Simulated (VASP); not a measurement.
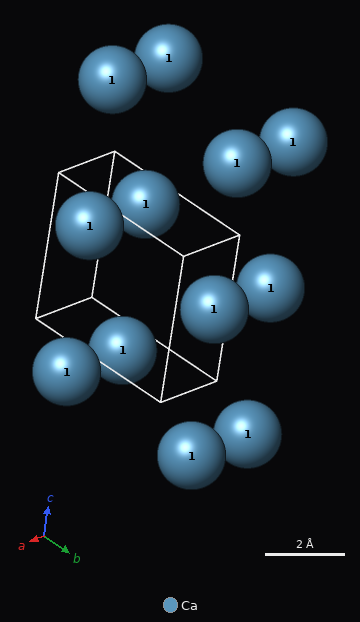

Fig. 1: The structure (spheres-only view of the cell of the calculation, repeated 2 × 2 × 2, seen slightly off an axis; atoms are numbered from 1 in the order of the input).

Single-point calculation of Ca

- system: Ca (P-1, 1 atom in the cell)
- method: Kohn-Sham DFT of a periodic cell, PBE, VASP PAW PBE potentials, minimal, no spin polarisation (VASP 6.6.1)

The structure derives from a Materials Project entry. It belongs to a series of runs on one base structure; here: grid = ENCUT=400 k=16x16x16 ISMEAR=-5 SIGMA=0.1 PREC=Accurate EDIFF=1e-06 LREAL=False ADDGRID=False LASPH=True; cell strained at random at fixed volume.

**INCAR**
```
PREC     = Accurate       # precision mode
ENCUT    = 400            # plane-wave cutoff, eV
EDIFF    = 1E-6           # SCF threshold, eV
ISMEAR   = -5             # smearing method
SIGMA    = 0.1            # smearing width, eV
LREAL    = False          # projectors in reciprocal space
LASPH    = True           # aspherical terms in the spheres
NELM     = 100            # most SCF steps
ALGO     = Normal         # electronic algorithm
ISIF     = 2              # what is computed and relaxed
LWAVE    = False          # write WAVECAR
LCHARG   = False          # write CHGCAR
GGA      = PE             # functional
ADDGRID  = False
```

**KPOINTS**
```
Automatic mesh
0
Gamma
  16 16 16
```

**POSCAR**
```
Ca
1.0
   -2.1296130000      2.1366080000      2.5183870000
    2.0452440000     -2.1127450000      2.4255450000
    2.0940060000      2.0772270000     -2.4978770000
Ca
1
Direct
    0.5036690000      0.4760610000     -0.0172770000
```

Machine: 1 thread of Intel Xeon (Sapphire Rapids), 64 GiB of memory available, shared host.

Command:
```bash
cat potpaw_PBE.64/Ca_pv/POTCAR > POTCAR
mpirun -np 1 vasp_std > vasp.out
```

**OSZICAR**
```
N       E                     dE             d eps       ncg     rms          rms(c)
DAV:   1     0.160901476909E+02    0.16090E+02   -0.36519E+03 32832   0.110E+03
DAV:   2    -0.112672246349E+01   -0.17217E+02   -0.17204E+02 34264   0.117E+02
DAV:   3    -0.188989918262E+01   -0.76318E+00   -0.76328E+00 54104   0.323E+01
DAV:   4    -0.189716661948E+01   -0.72674E-02   -0.72597E-02 42088   0.249E+00
DAV:   5    -0.189724201667E+01   -0.75397E-04   -0.75429E-04 56104   0.247E-01    0.750E-01
DAV:   6    -0.190246832470E+01   -0.52263E-02   -0.77291E-03 37976   0.178E+00    0.433E-01
DAV:   7    -0.190673546851E+01   -0.42671E-02   -0.89117E-03 38056   0.188E+00    0.529E-02
DAV:   8    -0.190669962111E+01    0.35847E-04   -0.44065E-04 43888   0.372E-01    0.913E-03
DAV:   9    -0.190670617168E+01   -0.65506E-05   -0.13794E-05 54808   0.349E-02    0.706E-03
DAV:  10    -0.190671131931E+01   -0.51476E-05   -0.23475E-06 41712   0.319E-02    0.122E-03
DAV:  11    -0.190671124806E+01    0.71252E-07   -0.46082E-08 18464   0.306E-03
   1 F= -.19067112E+01 E0= -.19067112E+01  d E =0.000000E+00
```

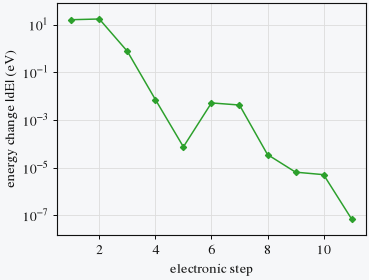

Fig. 2: Convergence of the self-consistent field: energy change |dE| against the electronic step. It takes 11 electronic steps. The density is held fixed in the first few steps, and dE rises again when its update begins.

**Parts of OUTCAR**
```
PREC = Accurate
   ENCUT = 400
   EDIFF = 1E-6
   ISMEAR = -5
   LREAL = False
   LASPH = True
   NELM = 100
   ISIF = 2
   GGA = PE

 Found   2052 irreducible k-points:

 Following reciprocal coordinates:
            Coordinates               Weight
  0.000000  0.000000  0.000000      1.000000
  0.062500  0.000000  0.000000      2.000000
  0.125000  0.000000  0.000000      2.000000
  0.187500  0.000000  0.000000      2.000000
  0.250000  0.000000  0.000000      2.000000
  0.312500  0.000000 -0.000000      2.000000
   k-points           NKPTS =   2052   k-points in BZ     NKDIM =   2052   number of bands    NBANDS=      8
   number of dos      NEDOS =    301   number of ions     NIONS =      1
   total plane-waves  NPLWV =  21952
   dimension x,y,z NGX =    28 NGY =   28 NGZ =   28
   dimension x,y,z NGXF=    56 NGYF=   56 NGZF=   56
   ions per type =               1
   NGX,Y,Z   is equivalent  to a cutoff of  11.85, 12.21, 12.04 a.u.
   NGXF,Y,Z  is equivalent  to a cutoff of  23.69, 24.42, 24.09 a.u.
 SYSTEM =  unknown system
   PREC   = accura    normal or accurate (medium, high low for compatibility)
   ISTART =      0    job   : 0-new  1-cont  2-samecut
   ICHARG =      2    charge: 1-file 2-atom 10-const
   ISPIN  =      1    spin polarized calculation?
   LNONCOLLINEAR =      F non collinear calculations
   LSORBIT =      F    spin-orbit coupling
   LASPH  =      T    aspherical Exc in radial PAW
   ENCUT  =  400.0 eV  29.40 Ry    5.42 a.u.   6.41  6.22  6.30*2*pi/ulx,y,z
   NELM   =    100;   NELMIN=  2; NELMDL= -5     # of ELM steps
   EDIFF  = 0.1E-05   stopping-criterion for ELM
   LREAL  =      F    real-space projection
   EDIFFG = 0.1E-04   stopping-criterion for IOM
   NSW    =      0    number of steps for IOM
   IBRION =     -1    ionic relax: 0-MD 1-quasi-New 2-CG
   NFREE  =      0    steps in history (QN), initial steepest desc. (CG)
   ISIF   =      2    stress and relaxation
   ISYM   =      2    0-nonsym 1-usesym 2-fastsym
   POTIM  = 0.5000    time-step for ionic-motion
   TEBEG  =    0.0;   TEEND  =   0.0 temperature during run
   PSTRESS=    0.0 pullay stress
   NELECT =       8.0000    total number of electrons
   NUPDOWN=      -1.0000    fix difference up-down
   EMIN   =  10.00;   EMAX   =-10.00  energy-range for DOS
   EFERMI =   0.00;   METHOD = LEGACY
   ISMEAR =    -5;   SIGMA  =   0.10  broadening in eV -4-tet -1-fermi 0-gaus
   EFERMI_NEDOS =   21; number of points for ismear=-14 and -15
   IALGO  =     38    algorithm
   IMIX   =      4    mixing-type and parameters
     AMIX     =   0.40;   BMIX     =  1.00
     AMIX_MAG =   1.60;   BMIX_MAG =  1.00
  volume/ion in A,a.u.               =      43.10       290.85
  Fermi-wavevector in a.u.,A,eV,Ry     =   0.933859  1.764737 11.865531  0.872092
  Thomas-Fermi vector in A             =   2.060604
   LORBIT       =      0    0 simple, 1 ext, 2 COOP (PROOUT), +10 PAW based schemes
   GGA     = PE    functional components
   LHFCALC =     F    Hartree Fock is set to
   AEXX    =    0.0000 exact exchange contribution
   IVDW    =     0    specifies the selected vdW correction
   LEPSILON=     F    determine dielectric tensor
   LRPA    =     F    only Hartree local field effects (RPA)
 non-spin polarized calculation
 Fermi weights with tetrahedron method with Bloechl corrections
  energy-cutoff  :      400.00
  volume of cell :       43.10
 maximum number of plane-waves:       795
 NGX is ok and might be reduce to    28
   NGX = 13   NGY = 13   NGZ = 13

 number of electron       8.0000001 magnetization

 Free energy of the ion-electron system (eV)
  ---------------------------------------------------
  ext. energy  EPLUGINS =         0.00000000
  ---------------------------------------------------
  free energy    TOTEN  =        -1.90671125 eV

  energy without entropy =       -1.90671125  energy(sigma->0) =       -1.90671125

 E-fermi :   2.1323     XC(G=0):  -7.6318     alpha+bet : -7.2961

 val. band max:        2.2072844617   @ k =   0.3125   0.2500   0.1250
 cond. band min:       2.0251282661   @ k =   0.3750  -0.0625   0.2500
 fundamental gap:     -0.1821561956
 Fermi energy:         2.1322889731

 k-point     1 :       0.0000    0.0000    0.0000
  band No.  band energies     occupation
      1     -20.8605      2.00000
      2     -20.8555      2.00000
      3     -20.8450      2.00000
      4      -1.8711      2.00000
      5       4.2223      0.00000
      6       4.3486      0.00000
      7       4.9539      0.00000
      8       4.9839      0.00000

 k-point     2 :       0.0625    0.0000    0.0000
  band No.  band energies     occupation
      1     -20.8617      2.00000
      2     -20.8587      2.00000
      3     -20.8468      2.00000
      4      -1.8059      2.00000
      5       4.1993      0.00000
      6       4.3566      0.00000
      7       4.9489      0.00000
      8       4.9645      0.00000

 k-point     3 :       0.1250    0.0000    0.0000
  band No.  band energies     occupation
      1     -20.8716      2.00000
      2     -20.8645      2.00000
      3     -20.8488      2.00000
      4      -1.6126      2.00000
      5       4.0926      0.00000
      6       4.3609      0.00000
      7       4.9212      0.00000
      8       4.9898      0.00000

 k-point     4 :       0.1875    0.0000    0.0000
  band No.  band energies     occupation
      1     -20.8922      2.00000
      2     -20.8694      2.00000
      3     -20.8497      2.00000
      4      -1.2983      2.00000
      5       3.8608      0.00000
      6       4.3125      0.00000
      7       4.9270      0.00000
      8       5.1218      0.00000

 k-point     5 :       0.2500    0.0000    0.0000
  band No.  band energies     occupation
      1     -20.9170      2.00000
      2     -20.8751      2.00000
      3     -20.8503      2.00000
      4      -0.8755      2.00000
      5       3.5282      0.00000
      6       4.2098      0.00000
      7       4.9525      0.00000
      8       5.3626      0.00000

 k-point     6 :       0.3125    0.0000   -0.0000
  band No.  band energies     occupation
      1     -20.9417      2.00000
      2     -20.8808      2.00000
      3     -20.8507      2.00000
      4      -0.3635      2.00000
      5       3.1337      0.00000
      6       4.0912      0.00000
      7       4.9514      0.00000
      8       5.6411      0.00000

 [... further k-points ...]

------------------------ aborting loop because EDIFF is reached ----------------------------------------

  FORCE on cell =-STRESS in cart. coord.  units (eV):
  Direction    XX          YY          ZZ          XY          YZ          ZX
  --------------------------------------------------------------------------------------
  -------------------------------------------------------------------------------------
  Total       -0.1273111     -0.1787270     -0.0671114      0.0491271     -0.0408038      0.1301582
  in kB       -4.7326669     -6.6440019     -2.4947987      1.8262503     -1.5168403      4.8385044
  external PRESSURE =      -4.6238225 kB  Pullay stress =       0.0000000 kB

 VOLUME and BASIS-vectors are now :
 -----------------------------------------------------------------------------
  energy-cutoff  :      400.00
  volume of cell :       43.10
      direct lattice vectors                 reciprocal lattice vectors
    -2.129613000  2.136608000  2.518387000     0.005544617  0.236380961  0.201221828
     2.045244000 -2.112745000  2.425545000     0.245206417  0.001067158  0.206447491
     2.094006000  2.077227000 -2.497877000     0.243696023  0.239358134  0.003003396

 POSITION                                       TOTAL-FORCE (eV/Angst)
 -----------------------------------------------------------------------------------
      1.95887      2.11169     -0.03158        -0.000000      0.000000     -0.000000
 -----------------------------------------------------------------------------------
    total drift:                               -0.000001      0.000007      0.000008

  FREE ENERGIE OF THE ION-ELECTRON SYSTEM (eV)
  ---------------------------------------------------
  free  energy   TOTEN  =        -1.9067112481 eV

  energy  without entropy=       -1.9067112481  energy(sigma->0) =       -1.90671125
```

**CONTCAR**
```
Ca
   1.00000000000000
    -2.1296130000000000    2.1366079999999998    2.5183870000000002
     2.0452439999999998   -2.1127449999999999    2.4255450000000001
     2.0940059999999998    2.0772270000000002   -2.4978769999999999
  Ca
     1
Direct
     0.5036690000000021    0.4760610000000014    0.9827230000000000

  0.00000000E+00  0.00000000E+00  0.00000000E+00
```

**Key numbers**

- outcome: converged
- space group (tolerance 0.01 Å): P-1 (2)
- electrons treated: 8
- free energy: −1.9067 eV
- Fermi energy: 2.132 eV
- gap on the k-point mesh: none (metallic)
- pressure: −0.46 GPa
- largest force (length of the vector): under 0.001 eV/Å
- wall time: 3.8 min
- peak memory: 0.63 GiB

Settings chosen away from the usual ones: grid = ENCUT=400 k=16x16x16 ISMEAR=-5 SIGMA=0.1 PREC=Accurate EDIFF=1e-06 LREAL=False ADDGRID=False LASPH=True; cell strained at random at fixed volume. The settings depart from the standard set-up of this series, which can bear on the numbers.
